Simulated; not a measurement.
**(LiSH)3 ring (Li₃H₃S₃): a spread of methods and bases**

Aim: run (LiSH)3 ring (Li₃H₃S₃) under a spread of inputs, and see what each costs and gives.

The runs use an electronic-structure code, Gaussian basis; the settings change from run to run.

### Step 1. The relaxed structure

The structure was relaxed beforehand with r2SCAN-D4/def2-SVP.

9 atoms, charge 0, spin multiplicity 1.

Atoms are counted from 1 here; the program's logs count them from 0.

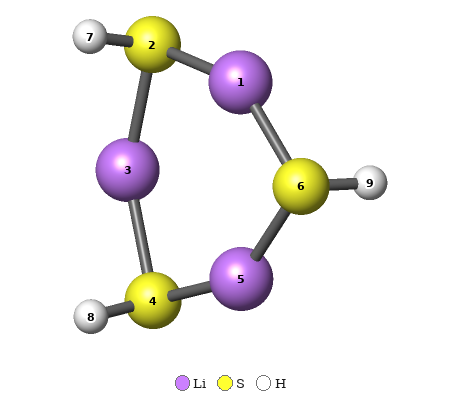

The geometry (lithium purple, sulfur yellow, hydrogen white); atoms are numbered from 1 in the order of the file.

### Step 2. HSE06/cc-pVDZ

This run has unrestricted orbitals, finite nuclei, relativity set to scalar.

in.yaml

```yaml
crystal:
  periodic: [false, false, false]
  atoms:
    - {symbol: Li, position_ang: [-0.190235, 1.830657, -0.706353]}
    - {symbol: S, position_ang: [-2.017721, 1.442443, 0.673441]}
    - {symbol: Li, position_ang: [-1.479170, -0.785766, 1.052658]}
    - {symbol: S, position_ang: [0.052727, -2.486634, 0.652961]}
    - {symbol: Li, position_ang: [1.397351, -1.188412, -0.725801]}
    - {symbol: S, position_ang: [1.719579, 0.913957, -1.654687]}
    - {symbol: H, position_ang: [-1.493426, 1.949883, 1.812964]}
    - {symbol: H, position_ang: [0.774241, -2.345155, 1.788911]}
    - {symbol: H, position_ang: [1.236654, 0.669046, -2.894104]}
basis:
  gaussian: {orbitals: cc-pVDZ, nuclear_model: gaussian}
magnetization: {spin_polarized: true, initial_magnetization: 0}
hamiltonian: {xc: {name: HSE06}, pseudopotentials: {relativity: scalar}}
scf: {omitted_lower_state_checks: [starts]}
```

The run is started by

```sh
$ dft run in.yaml --threads 4 --pin off --events-out ev --progress --plain --max-ram 3916MiB
```

Log:

```text
Functional definition: HSE06
  name "HSE06"
  cite "Heyd, Scuseria & Ernzerhof, J. Chem. Phys. 118, 8207 (2003) doi:10.1063/1.1564060"
  cite "Krukau, Vydrov, Izmaylov & Scuseria, J. Chem. Phys. 125, 224106 (2006) doi:10.1063/1.2404663"
  cite "Heyd & Scuseria, J. Chem. Phys. 120, 7274 (2004) doi:10.1063/1.1668634"
  cite "Ernzerhof & Perdew, J. Chem. Phys. 109, 3313 (1998) doi:10.1063/1.476928"
  cite "Perdew, Burke & Ernzerhof, Phys. Rev. Lett. 77, 3865 (1996) doi:10.1103/PhysRevLett.77.3865"
  parent pbe
  parameter a = 0.25
  parameter omega = 0.11/bohr
  # The whole range is PBE's own exchange, as in plane waves. The composition of these papers is wPBEh.
  exchange = pbe_x - a*pbe_x_sr(omega) + a*exact_x_sr(omega)
  correlation = pbe_c
these checks for a lower state are left out or cut short: starts
1104 factors; integrals over basis functions are off by at most 6.1e-4 eV
132 factors; integrals over basis functions are off by at most 3.6e-6 eV
mean field evaluation 1: about -33237.5524 eV, gradient 2.2e1 eV
mean field evaluation 2: about -33237.2752 eV, gradient 2.4e1 eV
mean field evaluation 4: about -33240.7416 eV, gradient 4.9e-1 eV
mean field evaluation 8: about -33240.8949 eV, gradient 9.6e-2 eV
mean field evaluation 16: about -33240.8950 eV, gradient 1.2e-5 eV
mean field -33240.89497074 eV, -1221.5803586869 hartree, gradient 1.2e-5 eV, S^2 0.000000; 0 other end points of the search recorded, 0 dependent functions left out
reference -33240.89507109 eV, -1221.5803623748 hartree; 30, 30 occupied and 81, 81 virtual orbitals, 1104 factors
Total energy: -33240.89507109 eV, -1221.5803623748 hartree
Relativity: scalar
Checks for a lower state left out: starts
```

It took 1.3 s on 4 threads of AMD EPYC 9R45, shared host.

⟨S²⟩ 0.000.

### Step 3. rPW86-PBE/def2-SVPD

Options: atoms shaken by 0.15 Å.

in.yaml

```yaml
crystal:
  periodic: [false, false, false]
  atoms:
    - {symbol: Li, position_ang: [-0.290564, 1.825131, -0.767564]}
    - {symbol: S, position_ang: [-1.914979, 1.334203, 0.673344]}
    - {symbol: Li, position_ang: [-1.337724, -0.596816, 0.959471]}
    - {symbol: S, position_ang: [-0.044934, -2.586094, 0.636360]}
    - {symbol: Li, position_ang: [1.395628, -1.387955, -0.855059]}
    - {symbol: S, position_ang: [1.547568, 0.781990, -1.606015]}
    - {symbol: H, position_ang: [-1.472918, 2.019092, 1.641190]}
    - {symbol: H, position_ang: [0.845703, -2.278441, 1.917398]}
    - {symbol: H, position_ang: [1.136015, 0.631473, -2.870925]}
basis:
  gaussian: {orbitals: def2-SVPD}
hamiltonian: {xc: {name: rPW86-PBE}}
output: {forces: true}
```

Same command.

Log:

```text
Functional definition: rPW86-PBE
  name "rPW86-PBE"
  cite "Murray, Lee & Langreth, J. Chem. Theory Comput. 5, 2754 (2009) doi:10.1021/ct900365q"
  cite "Perdew, Burke & Ernzerhof, Phys. Rev. Lett. 77, 3865 (1996) doi:10.1103/PhysRevLett.77.3865"
  parent pbe
  exchange = rpw86_x
  correlation = pbe_c
1449 factors; their error is unknown
mean field evaluation 1: about -33190.9368 eV, gradient 4.2e1 eV
mean field evaluation 2: about -33184.0044 eV, gradient 6.3e1 eV
mean field evaluation 4: about -33196.7887 eV, gradient 3.7e0 eV
mean field evaluation 8: about -33196.8359 eV, gradient 4.4e-2 eV
mean field evaluation 16: about -33196.7841 eV, gradient 2.3e-5 eV
mean field -33196.78410189 eV, -1219.9593141561 hartree, gradient 2.3e-5 eV, S^2 0.000000; 0 other end points of the search recorded, 0 dependent functions left out
the calculation of the forces begins
reference -33196.78428310 eV, -1219.9593208155 hartree; 30, 30 occupied and 111, 111 virtual orbitals, 1449 factors
Total energy: -33196.78428310 eV, -1219.9593208155 hartree
Atom 0 at    -0.290564     1.825131    -0.767564 Å, force     0.201833     0.064618    -0.196422 eV/Å
Atom 1 at    -1.914979     1.334203     0.673344 Å, force    -1.935554     0.145738    -2.358010 eV/Å
Atom 2 at    -1.337724    -0.596816     0.959471 Å, force     0.671293    -1.966740     0.294682 eV/Å
Atom 3 at    -0.044934    -2.586094     0.636360 Å, force     1.761467     0.822774     2.351172 eV/Å
Atom 4 at     1.395628    -1.387955    -0.855059 Å, force    -0.244251    -0.128030     0.244213 eV/Å
Atom 5 at     1.547568     0.781990    -1.606015 Å, force     0.398639     0.115178     0.382391 eV/Å
Atom 6 at    -1.472918     2.019092     1.641190 Å, force     1.015722     1.607609     2.387154 eV/Å
Atom 7 at     0.845703    -2.278441     1.917398 Å, force    -1.716897    -0.587426    -2.500059 eV/Å
Atom 8 at     1.136015     0.631473    -2.870925 Å, force    -0.152252    -0.073721    -0.605121 eV/Å
Dipole moment:     0.144198     0.272057    -0.170938 e Å
```

Wall time 2 s (4 threads of AMD EPYC 9R45, shared host).

Largest force 3.089 eV/Å, dipole 1.69 D.

### Step 4. r2SCANh/def2-mTZVPP

Set apart from the defaults: coordinates scaled by 1.12, D3(BJ) dispersion.

in.yaml

```yaml
crystal:
  periodic: [false, false, false]
  atoms:
    - {symbol: Li, position_ang: [-0.213063, 2.050336, -0.791116]}
    - {symbol: S, position_ang: [-2.259847, 1.615536, 0.754254]}
    - {symbol: Li, position_ang: [-1.656670, -0.880058, 1.178977]}
    - {symbol: S, position_ang: [0.059054, -2.785030, 0.731316]}
    - {symbol: Li, position_ang: [1.565033, -1.331021, -0.812897]}
    - {symbol: S, position_ang: [1.925929, 1.023632, -1.853249]}
    - {symbol: H, position_ang: [-1.672638, 2.183869, 2.030519]}
    - {symbol: H, position_ang: [0.867150, -2.626573, 2.003580]}
    - {symbol: H, position_ang: [1.385053, 0.749332, -3.241396]}
basis:
  gaussian: {orbitals: def2-mTZVPP}
hamiltonian: {xc: {name: r2SCANh}, dispersion: d3bj}
scf: {omitted_lower_state_checks: [starts]}
```

The command is unchanged.

Log:

```text
Warning: the engine holds no damping parameters fitted to this dispersion correction and functional, so the run takes those fitted to r2scanh beside the three-body term, which d3bj leaves out (hamiltonian.dispersion, under Limitations)
Functional definition: r2SCANh
  name "r2SCANh"
  cite "Bursch, Neugebauer, Ehlert & Grimme, J. Chem. Phys. 156, 134105 (2022) doi:10.1063/5.0086040"
  cite "Furness, Kaplan, Ning, Perdew & Sun, J. Phys. Chem. Lett. 11, 8208 (2020) doi:10.1021/acs.jpclett.0c02405"
  cite "Furness, Kaplan, Ning, Perdew & Sun, J. Phys. Chem. Lett. 11, 9248 (2020) doi:10.1021/acs.jpclett.0c03077"
  parent r2scan
  parameter a = 0.1
  parameter k0 = 0.174
  parameter k1 = 0.065
  parameter a1 = 4.9479
  exchange = (1 - a)*r2scan_x(k0 = k0, k1 = k1, a1 = a1) + a*exact_x
  correlation = r2scan_c
these checks for a lower state are left out or cut short: starts
1317 factors; their error is unknown
mean field evaluation 1: about -33168.3696 eV, gradient 3.5e1 eV
mean field evaluation 2: about -33166.1741 eV, gradient 4.5e1 eV
mean field evaluation 4: about -33172.2753 eV, gradient 1.3e0 eV
mean field evaluation 8: about -33172.2714 eV, gradient 1.0e-2 eV
mean field evaluation 16: about -33172.3247 eV, gradient 4.6e-5 eV
mean field -33172.32465587 eV, -1219.0604460940 hartree, gradient 4.6e-5 eV, S^2 0.000000; 0 other end points of the search recorded, 0 dependent functions left out
reference -33172.32467680 eV, -1219.0604468632 hartree; 30, 30 occupied and 99, 99 virtual orbitals, 1317 factors
Total energy: -33172.41166843 eV, -1219.0636437465 hartree
Checks for a lower state left out: starts
```

Wall time 1 s (4 threads of AMD EPYC 9R45, shared host).

### Step 5. The runs in one table

| level | charge | multiplicity | geometry | functions | energy (eV) | time |
| --- | --- | --- | --- | --- | --- | --- |
| HSE06/cc-pVDZ | 0 | 1 | relaxed | 111 | -33240.895 | 1.3 s |
| rPW86-PBE/def2-SVPD | 0 | 1 | shaken | 141 | -33196.784 | 2 s |
| r2SCANh/def2-mTZVPP | 0 | 1 | scaled | 129 | -33172.412 | 1 s |

### Step 6. Summary of results

| quantity | value |
| --- | --- |
| runs | 3 |
| quickest | r2SCANh/def2-mTZVPP, 1 s |
| slowest | rPW86-PBE/def2-SVPD, 2 s |

In words: The runs differ in state or geometry as well as level, so their energies can't be set against each other. Run time spans a factor of 2, from r2SCANh/def2-mTZVPP to rPW86-PBE/def2-SVPD. The jobs differ in tasks and options as well as level.
